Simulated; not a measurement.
# GaN (P6_3mc): the host for defect calculations, part 2 of 3

Aim: the runs on the perfect crystal GaN (P6_3mc) that a defect calculation needs first.

Plane-wave PAW DFT, r2SCAN; relaxation of the host's cell and atoms; PAW set soft_1 (the session's first sound run).

So far. Step 3 (Dielectric tensors of the host): The principal values of the electronic dielectric tensor are 5.83, 5.83 and 6.02. The principal values of the static dielectric tensor are 10.10, 10.10 and 11.19.

## 5. Self-consistent run

This step: plane-wave PAW DFT, r2SCAN; single point of the defect-free supercell, a test of its k-points; PAW set soft_1.

System of this step: GaN (P6_3mc). The cell holds 72 atoms: 36 Ga and 36 N. Its edges and angles: a = 9.550 Å, b = 9.550 Å, c = 10.368 Å, α = 90.0°, β = 90.0°, γ = 120.0°.

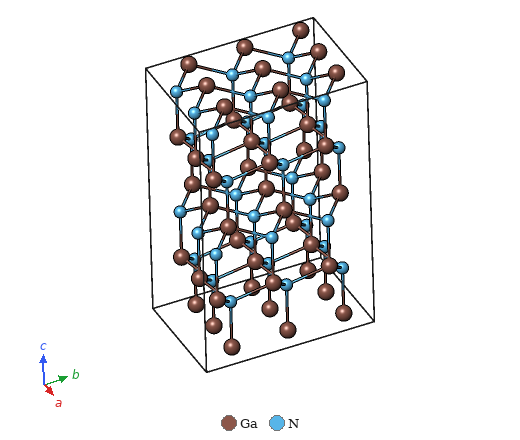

The cell of this step (gallium brown, nitrogen blue). Some periodic images of atoms are drawn too.

The input, pristine.sampling/input.yaml:

```yaml
crystal:
  lattice:
    - [9.5498176343, 0.0, 0.0]
    - [-4.7749088171, 8.2703846728, 0.0]
    - [0.0, 0.0, 10.3676632292]
  atoms:
    - { symbol: Ga, position: [0.2222222222, 0.1111111111, 0.249553118] }
    - { symbol: Ga, position: [0.1111111111, 0.2222222222, 0.499553118] }
    - { symbol: "N", position: [0.2222222222, 0.1111111111, 0.437946882] }
    - { symbol: "N", position: [0.1111111111, 0.2222222222, 0.187946882] }
    - { symbol: Ga, position: [0.2222222222, 0.1111111111, 0.749553118] }
    - { symbol: Ga, position: [0.1111111111, 0.2222222222, 0.999553118] }
    - { symbol: "N", position: [0.2222222222, 0.1111111111, 0.937946882] }
    - { symbol: "N", position: [0.1111111111, 0.2222222222, 0.687946882] }
    - { symbol: Ga, position: [0.2222222222, 0.4444444444, 0.249553118] }
    - { symbol: Ga, position: [0.1111111111, 0.5555555556, 0.499553118] }
    - { symbol: "N", position: [0.2222222222, 0.4444444444, 0.437946882] }
    - { symbol: "N", position: [0.1111111111, 0.5555555556, 0.187946882] }
    - { symbol: Ga, position: [0.2222222222, 0.4444444444, 0.749553118] }
    - { symbol: Ga, position: [0.1111111111, 0.5555555556, 0.999553118] }
    - { symbol: "N", position: [0.2222222222, 0.4444444444, 0.937946882] }
    - { symbol: "N", position: [0.1111111111, 0.5555555556, 0.687946882] }
    - { symbol: Ga, position: [0.2222222222, 0.7777777778, 0.249553118] }
    - { symbol: Ga, position: [0.1111111111, 0.8888888889, 0.499553118] }
    - { symbol: "N", position: [0.2222222222, 0.7777777778, 0.437946882] }
    - { symbol: "N", position: [0.1111111111, 0.8888888889, 0.187946882] }
    - { symbol: Ga, position: [0.2222222222, 0.7777777778, 0.749553118] }
    - { symbol: Ga, position: [0.1111111111, 0.8888888889, 0.999553118] }
    - { symbol: "N", position: [0.2222222222, 0.7777777778, 0.937946882] }
    - { symbol: "N", position: [0.1111111111, 0.8888888889, 0.687946882] }
    - { symbol: Ga, position: [0.5555555556, 0.1111111111, 0.249553118] }
    - { symbol: Ga, position: [0.4444444444, 0.2222222222, 0.499553118] }
    - { symbol: "N", position: [0.5555555556, 0.1111111111, 0.437946882] }
    - { symbol: "N", position: [0.4444444444, 0.2222222222, 0.187946882] }
    - { symbol: Ga, position: [0.5555555556, 0.1111111111, 0.749553118] }
    - { symbol: Ga, position: [0.4444444444, 0.2222222222, 0.999553118] }
    - { symbol: "N", position: [0.5555555556, 0.1111111111, 0.937946882] }
    - { symbol: "N", position: [0.4444444444, 0.2222222222, 0.687946882] }
    - { symbol: Ga, position: [0.5555555556, 0.4444444444, 0.249553118] }
    - { symbol: Ga, position: [0.4444444444, 0.5555555556, 0.499553118] }
    - { symbol: "N", position: [0.5555555556, 0.4444444444, 0.437946882] }
    - { symbol: "N", position: [0.4444444444, 0.5555555556, 0.187946882] }
    - { symbol: Ga, position: [0.5555555556, 0.4444444444, 0.749553118] }
    - { symbol: Ga, position: [0.4444444444, 0.5555555556, 0.999553118] }
    - { symbol: "N", position: [0.5555555556, 0.4444444444, 0.937946882] }
    - { symbol: "N", position: [0.4444444444, 0.5555555556, 0.687946882] }
    - { symbol: Ga, position: [0.5555555556, 0.7777777778, 0.249553118] }
    - { symbol: Ga, position: [0.4444444444, 0.8888888889, 0.499553118] }
    - { symbol: "N", position: [0.5555555556, 0.7777777778, 0.437946882] }
    - { symbol: "N", position: [0.4444444444, 0.8888888889, 0.187946882] }
    - { symbol: Ga, position: [0.5555555556, 0.7777777778, 0.749553118] }
    - { symbol: Ga, position: [0.4444444444, 0.8888888889, 0.999553118] }
    - { symbol: "N", position: [0.5555555556, 0.7777777778, 0.937946882] }
    - { symbol: "N", position: [0.4444444444, 0.8888888889, 0.687946882] }
    - { symbol: Ga, position: [0.8888888889, 0.1111111111, 0.249553118] }
    - { symbol: Ga, position: [0.7777777778, 0.2222222222, 0.499553118] }
    - { symbol: "N", position: [0.8888888889, 0.1111111111, 0.437946882] }
    - { symbol: "N", position: [0.7777777778, 0.2222222222, 0.187946882] }
    - { symbol: Ga, position: [0.8888888889, 0.1111111111, 0.749553118] }
    - { symbol: Ga, position: [0.7777777778, 0.2222222222, 0.999553118] }
    - { symbol: "N", position: [0.8888888889, 0.1111111111, 0.937946882] }
    - { symbol: "N", position: [0.7777777778, 0.2222222222, 0.687946882] }
    - { symbol: Ga, position: [0.8888888889, 0.4444444444, 0.249553118] }
    - { symbol: Ga, position: [0.7777777778, 0.5555555556, 0.499553118] }
    - { symbol: "N", position: [0.8888888889, 0.4444444444, 0.437946882] }
    - { symbol: "N", position: [0.7777777778, 0.5555555556, 0.187946882] }
    - { symbol: Ga, position: [0.8888888889, 0.4444444444, 0.749553118] }
    - { symbol: Ga, position: [0.7777777778, 0.5555555556, 0.999553118] }
    - { symbol: "N", position: [0.8888888889, 0.4444444444, 0.937946882] }
    - { symbol: "N", position: [0.7777777778, 0.5555555556, 0.687946882] }
    - { symbol: Ga, position: [0.8888888889, 0.7777777778, 0.249553118] }
    - { symbol: Ga, position: [0.7777777778, 0.8888888889, 0.499553118] }
    - { symbol: "N", position: [0.8888888889, 0.7777777778, 0.437946882] }
    - { symbol: "N", position: [0.7777777778, 0.8888888889, 0.187946882] }
    - { symbol: Ga, position: [0.8888888889, 0.7777777778, 0.749553118] }
    - { symbol: Ga, position: [0.7777777778, 0.8888888889, 0.999553118] }
    - { symbol: "N", position: [0.8888888889, 0.7777777778, 0.937946882] }
    - { symbol: "N", position: [0.7777777778, 0.8888888889, 0.687946882] }
basis:
  ecutwfc: 500
  xc_grid: 2
hamiltonian:
  xc: r2scan
  pseudopotentials: { kind: paw, paw: { folder: soft_1 } }
kpoints:
  mp_grid: { grid: [1, 1, 1], shift: [0.25, 0.25, 0.25] }
scf:
  occupations: { method: fermi_dirac, width: 0.01 }
  max_iter: 80
```

Run with:

```bash
$ dft run input.yaml --threads 4 --pin off --max-ram 15073MiB --backend cpu --events-out ev --progress --plain --runs-dir out
```

Numbers of over 12 decimals in the logs are rounded to 6 here.

The program printed:

```text
[...]
Crystal: 72 atoms, lattice volume = 818.845 Å³
Basis set: ecut = 500 eV, 20899 PW (Γ), exchange–correlation on 144×144×160 points (8 copies of the dense FFT grid, shifted against one another)
Bands: 396, of which v1, the nominal top of the filled ones, is band 324 counted from 1 (323 counted from 0)
Symmetry: 36 space group operations
k-points: 1
[...]
SCF iter   1: F=—  HF=-150368.508716 eV  |F-HF|=—  |Δ(HF+E_count)|=         —  Δρ=1.15e-1  dr2=8.74e1  dr2_τ=1.02e1  ethr=3.10e-3  ⟨swp⟩=6.0  Hψ=1349  notcnv=0
[...]
SCF iter   3: F=—  HF=-150351.738972 eV  |F-HF|=—  |Δ(HF+E_count)|=    1.37e0  Δρ=1.77e-2  dr2=1.95e0  dr2_τ=1.34e-1  ethr=1.87e-3  ⟨swp⟩=2.0  Hψ=336  notcnv=0  defer=45
automatic band count: iteration 3 solves 375 bands in place of 396: the levels show a gap, and the empty bands left out lie too high to hold charge; the band table lists the bands solved (type scf.n_extra_bands for more)
SCF iter   4: F=—  HF=-150351.646149 eV  |F-HF|=—  |Δ(HF+E_count)|=   9.28e-2  Δρ=3.40e-3  dr2=6.67e-2  dr2_τ=3.65e-3  ethr=3.01e-4  ⟨swp⟩=2.0  Hψ=444  notcnv=0  defer=45
[...]
SCF iter   9: F=-150351.680114 eV  HF=-150351.680114 eV  |F-HF|=6.08e-9  |Δ(HF+E_count)|=   1.26e-6  Δρ=5.54e-6  dr2=2.22e-7  dr2_τ=4.18e-9  ethr=1.26e-10  ⟨swp⟩=3.0  Hψ=963  notcnv=0
SCF 1 converged in 9 iterations: F = -150351.680114 eV  dr2 = 2.22e-7
[...]
SCF converged after 9 iterations
Free energy (F): -150351.680114 eV
[...]
Internal energy: -150351.680114 eV  (E = F + TS)
E sigma→0 (E₀):  -150351.680114 eV
Fermi energy:    11.224437 eV
[...]
```

Elapsed: 29 s, on 4 threads of Arm Neoverse V1, shared host; peak memory 2.4 GiB.

Numbers from this step:

```yaml
energy_over_dense_mesh: -0.02263 eV/atom
```

## 6. Defect free supercell relaxed from its symmetric sites

This cell, the one that will hold the defects, is built from the relaxed host. Its coarser k-points can move the atoms a little, so it is relaxed from the symmetric sites, as the reference for the test of stability.

This step: plane-wave PAW DFT, r2SCAN; relaxation of the defect-free supercell from its symmetric sites; PAW set soft_1.

pristine.symmetric/input.yaml, as its differences from pristine.sampling/input.yaml of step 5:

```diff
@@ -89 +89,12 @@
   max_iter: 80
+output:
+  forces: true
+relax:
+  f_tol: 0.01
+  max_steps: 60
+  escape_saddle: false
+checkpoint:
+  write: "../pristine.symmetric.run"
+  compress: false
+  write_wavefunctions: false
+  write_every: 100000
```

The program printed:

```text
[...]
Crystal: 72 atoms, lattice volume = 818.845 Å³
Basis set: ecut = 500 eV, 20899 PW (Γ), exchange–correlation on 144×144×160 points (8 copies of the dense FFT grid, shifted against one another)
Bands: 396, of which v1, the nominal top of the filled ones, is band 324 counted from 1 (323 counted from 0)
Symmetry: 36 space group operations
k-points: 1
[...]
SCF iter   1: F=—  HF=-150368.508724 eV  |F-HF|=—  |Δ(HF+E_count)|=         —  Δρ=1.15e-1  dr2=8.74e1  dr2_τ=1.02e1  ethr=3.10e-3  ⟨swp⟩=6.0  Hψ=1349  notcnv=0
[...]
SCF iter   9: F=-150351.680114 eV  HF=-150351.680114 eV  |F-HF|=1.72e-9  |Δ(HF+E_count)|=   1.24e-6  Δρ=5.42e-6  dr2=2.12e-7  dr2_τ=3.79e-9  ethr=3.86e-10  ⟨swp⟩=3.0  Hψ=1027  notcnv=0
SCF 1 converged in 9 iterations: F = -150351.680114 eV  dr2 = 2.12e-7
[...]
relax step   1: F+E_penalty+E_count = -150351.68011371 eV  Δ(F+E_penalty+E_count) = +0.000e0 eV  max|allowed force component| = 1.105e-2 eV/Å  Δτ_max = 0.0000 Å  (9 SCF iters, dr2 threshold 2.50e-6 eV, accepted)
[...]
SCF iter   6: F=-150351.681208 eV  HF=-150351.681208 eV  |F-HF|=2.62e-9  |Δ(HF+E_count)|=   5.91e-8  Δρ=1.76e-6  dr2=1.50e-8  dr2_τ=7.21e-10  ethr=1.54e-11  ⟨swp⟩=4.0  Hψ=1244  notcnv=0
SCF 2 converged in 6 iterations: F = -150351.681208 eV  dr2 = 1.50e-8
relax step   2: F+E_penalty+E_count = -150351.68120824 eV  Δ(F+E_penalty+E_count) = -1.095e-3 eV  max|allowed force component| = 3.199e-3 eV/Å  Δτ_max = 0.0023 Å  (6 SCF iters, accepted)
[...]
SCF iter   2: F=-150351.681208 eV  HF=-150351.681208 eV  |F-HF|=5.85e-9  |Δ(HF+E_count)|=   6.58e-9  Δρ=1.05e-6  dr2=5.18e-9  dr2_τ=1.74e-10  ethr=2.27e-12  ⟨swp⟩=3.0  Hψ=1044  notcnv=0
SCF 3 converged in 2 iterations: F = -150351.681208 eV  dr2 = 5.18e-9
SCF converged after 2 iterations
Free energy (F): -150351.681208 eV
[...]
Internal energy: -150351.681208 eV  (E = F + TS)
E sigma→0 (E₀):  -150351.681208 eV
Fermi energy:    11.225473 eV
[...]
--- Forces (eV/Å), atoms counted from 1 ---
  atom   1  Ga     0.00313871    -0.00044626    -0.00217252
  atom   2  Ga    -0.00195583     0.00249507    -0.00217252
  atom   3  N     -0.00319860     0.00048078     0.00248154
  atom   4  N      0.00201567    -0.00252968     0.00248154
  atom   5  Ga     0.00313871    -0.00044626    -0.00217252
  atom   6  Ga    -0.00195583     0.00249507    -0.00217252
  atom   7  N     -0.00319860     0.00048078     0.00248154
  atom   8  N      0.00201567    -0.00252968     0.00248154
  atom   9  Ga     0.00313871    -0.00044626    -0.00217252
  atom  10  Ga    -0.00195583     0.00249507    -0.00217252
  atom  11  N     -0.00319860     0.00048078     0.00248154
  atom  12  N      0.00201567    -0.00252968     0.00248154
  atom  13  Ga     0.00313871    -0.00044626    -0.00217252
  atom  14  Ga    -0.00195583     0.00249507    -0.00217252
  atom  15  N     -0.00319860     0.00048078     0.00248154
  atom  16  N      0.00201567    -0.00252968     0.00248154
  atom  17  Ga     0.00313871    -0.00044626    -0.00217252
  atom  18  Ga    -0.00195583     0.00249507    -0.00217252
  atom  19  N     -0.00319860     0.00048078     0.00248154
  atom  20  N      0.00201567    -0.00252968     0.00248154
  atom  21  Ga     0.00313871    -0.00044626    -0.00217252
  atom  22  Ga    -0.00195583     0.00249507    -0.00217252
  atom  23  N     -0.00319860     0.00048078     0.00248154
  atom  24  N      0.00201567    -0.00252968     0.00248154
  atom  25  Ga     0.00313871    -0.00044626    -0.00217252
  atom  26  Ga    -0.00195583     0.00249507    -0.00217252
  atom  27  N     -0.00319860     0.00048078     0.00248154
  atom  28  N      0.00201567    -0.00252968     0.00248154
  atom  29  Ga     0.00313871    -0.00044626    -0.00217252
  atom  30  Ga    -0.00195583     0.00249507    -0.00217252
  atom  31  N     -0.00319860     0.00048078     0.00248154
  atom  32  N      0.00201567    -0.00252968     0.00248154
  atom  33  Ga     0.00313871    -0.00044626    -0.00217252
  atom  34  Ga    -0.00195583     0.00249507    -0.00217252
  atom  35  N     -0.00319860     0.00048078     0.00248154
  atom  36  N      0.00201567    -0.00252968     0.00248154
  atom  37  Ga     0.00313871    -0.00044626    -0.00217252
  atom  38  Ga    -0.00195583     0.00249507    -0.00217252
  atom  39  N     -0.00319860     0.00048078     0.00248154
  atom  40  N      0.00201567    -0.00252968     0.00248154
[...]
atom  61  Ga     0.00313871    -0.00044626    -0.00217252
  atom  62  Ga    -0.00195583     0.00249507    -0.00217252
  atom  63  N     -0.00319860     0.00048078     0.00248154
  atom  64  N      0.00201567    -0.00252968     0.00248154
  atom  65  Ga     0.00313871    -0.00044626    -0.00217252
  atom  66  Ga    -0.00195583     0.00249507    -0.00217252
  atom  67  N     -0.00319860     0.00048078     0.00248154
  atom  68  N      0.00201567    -0.00252968     0.00248154
  atom  69  Ga     0.00313871    -0.00044626    -0.00217252
  atom  70  Ga    -0.00195583     0.00249507    -0.00217252
  atom  71  N     -0.00319860     0.00048078     0.00248154
  atom  72  N      0.00201567    -0.00252968     0.00248154
  max |Σ_I F_I| component: 1.11e-2 eV/Å
--- Relaxed structure (2 steps of the walk, 2 accepted, 0 SCFs on fresh bases) ---
  F+E_penalty+E_count = -150351.68120824 eV   max|allowed force component| = 3.199e-3 eV/Å
  atoms:
    - { symbol: Ga, position: [0.222358, 0.110980, 0.249549] }
    - { symbol: Ga, position: [0.110980, 0.222358, 0.499549] }
    - { symbol: N, position: [0.222084, 0.111245, 0.437951] }
    - { symbol: N, position: [0.111245, 0.222084, 0.187951] }
    - { symbol: Ga, position: [0.222358, 0.110980, 0.749549] }
    - { symbol: Ga, position: [0.110980, 0.222358, 0.999549] }
    - { symbol: N, position: [0.222084, 0.111245, 0.937951] }
    - { symbol: N, position: [0.111245, 0.222084, 0.687951] }
    - { symbol: Ga, position: [0.222358, 0.444313, 0.249549] }
    - { symbol: Ga, position: [0.110980, 0.555691, 0.499549] }
    - { symbol: N, position: [0.222084, 0.444578, 0.437951] }
    - { symbol: N, position: [0.111245, 0.555417, 0.187951] }
    - { symbol: Ga, position: [0.222358, 0.444313, 0.749549] }
    - { symbol: Ga, position: [0.110980, 0.555691, 0.999549] }
    - { symbol: N, position: [0.222084, 0.444578, 0.937951] }
    - { symbol: N, position: [0.111245, 0.555417, 0.687951] }
    - { symbol: Ga, position: [0.222358, 0.777646, 0.249549] }
    - { symbol: Ga, position: [0.110980, 0.889025, 0.499549] }
    - { symbol: N, position: [0.222084, 0.777912, 0.437951] }
    - { symbol: N, position: [0.111245, 0.888750, 0.187951] }
    - { symbol: Ga, position: [0.222358, 0.777646, 0.749549] }
    - { symbol: Ga, position: [0.110980, 0.889025, 0.999549] }
    - { symbol: N, position: [0.222084, 0.777912, 0.937951] }
    - { symbol: N, position: [0.111245, 0.888750, 0.687951] }
    - { symbol: Ga, position: [0.555691, 0.110980, 0.249549] }
    - { symbol: Ga, position: [0.444313, 0.222358, 0.499549] }
    - { symbol: N, position: [0.555417, 0.111245, 0.437951] }
    - { symbol: N, position: [0.444578, 0.222084, 0.187951] }
    - { symbol: Ga, position: [0.555691, 0.110980, 0.749549] }
    - { symbol: Ga, position: [0.444313, 0.222358, 0.999549] }
    - { symbol: N, position: [0.555417, 0.111245, 0.937951] }
    - { symbol: N, position: [0.444578, 0.222084, 0.687951] }
    - { symbol: Ga, position: [0.555691, 0.444313, 0.249549] }
    - { symbol: Ga, position: [0.444313, 0.555691, 0.499549] }
    - { symbol: N, position: [0.555417, 0.444578, 0.437951] }
    - { symbol: N, position: [0.444578, 0.555417, 0.187951] }
    - { symbol: Ga, position: [0.555691, 0.444313, 0.749549] }
    - { symbol: Ga, position: [0.444313, 0.555691, 0.999549] }
    - { symbol: N, position: [0.555417, 0.444578, 0.937951] }
    - { symbol: N, position: [0.444578, 0.555417, 0.687951] }
    - { symbol: Ga, position: [0.555691, 0.777646, 0.249549] }
    - { symbol: Ga, position: [0.444313, 0.889025, 0.499549] }
    - { symbol: N, position: [0.555417, 0.777912, 0.437951] }
    - { symbol: N, position: [0.444578, 0.888750, 0.187951] }
    - { symbol: Ga, position: [0.555691, 0.777646, 0.749549] }
    - { symbol: Ga, position: [0.444313, 0.889025, 0.999549] }
    - { symbol: N, position: [0.555417, 0.777912, 0.937951] }
    - { symbol: N, position: [0.444578, 0.888750, 0.687951] }
    - { symbol: Ga, position: [0.889025, 0.110980, 0.249549] }
    - { symbol: Ga, position: [0.777646, 0.222358, 0.499549] }
    - { symbol: N, position: [0.888750, 0.111245, 0.437951] }
    - { symbol: N, position: [0.777912, 0.222084, 0.187951] }
    - { symbol: Ga, position: [0.889025, 0.110980, 0.749549] }
    - { symbol: Ga, position: [0.777646, 0.222358, 0.999549] }
    - { symbol: N, position: [0.888750, 0.111245, 0.937951] }
    - { symbol: N, position: [0.777912, 0.222084, 0.687951] }
    - { symbol: Ga, position: [0.889025, 0.444313, 0.249549] }
    - { symbol: Ga, position: [0.777646, 0.555691, 0.499549] }
    - { symbol: N, position: [0.888750, 0.444578, 0.437951] }
    - { symbol: N, position: [0.777912, 0.555417, 0.187951] }
    - { symbol: Ga, position: [0.889025, 0.444313, 0.749549] }
    - { symbol: Ga, position: [0.777646, 0.555691, 0.999549] }
    - { symbol: N, position: [0.888750, 0.444578, 0.937951] }
    - { symbol: N, position: [0.777912, 0.555417, 0.687951] }
    - { symbol: Ga, position: [0.889025, 0.777646, 0.249549] }
    - { symbol: Ga, position: [0.777646, 0.889025, 0.499549] }
    - { symbol: N, position: [0.888750, 0.777912, 0.437951] }
    - { symbol: N, position: [0.777912, 0.888750, 0.187951] }
    - { symbol: Ga, position: [0.889025, 0.777646, 0.749549] }
    - { symbol: Ga, position: [0.777646, 0.889025, 0.999549] }
    - { symbol: N, position: [0.888750, 0.777912, 0.937951] }
    - { symbol: N, position: [0.777912, 0.888750, 0.687951] }
```

Elapsed: 62 s, on 4 threads; peak memory 2.4 GiB.

Hardly anything moved in the relaxation; the energy changed by under 0.2 meV an atom.

[end of part 2 of 3]

[Logs are printed without paths, hosts, clocks, repeated set-up lines and the standing remarks that a program may print on its own settings, such as how far it seeks lower states.]

[Hosts, paths, dates, database ids (printed as entryN), source tags and the programs' standing remarks are cut or masked in the printed files.]

[Runs of the host that timed out are not shown.]

[For some hosts the program warned that the k-mesh of the response run may be too coarse for force constants and the static dielectric constant; such warnings are not always shown.]

[The program warned that the k-mesh of a response run behind this text may be too coarse: force constants, and the static dielectric constant and all else formed from them, are not shown converged.]
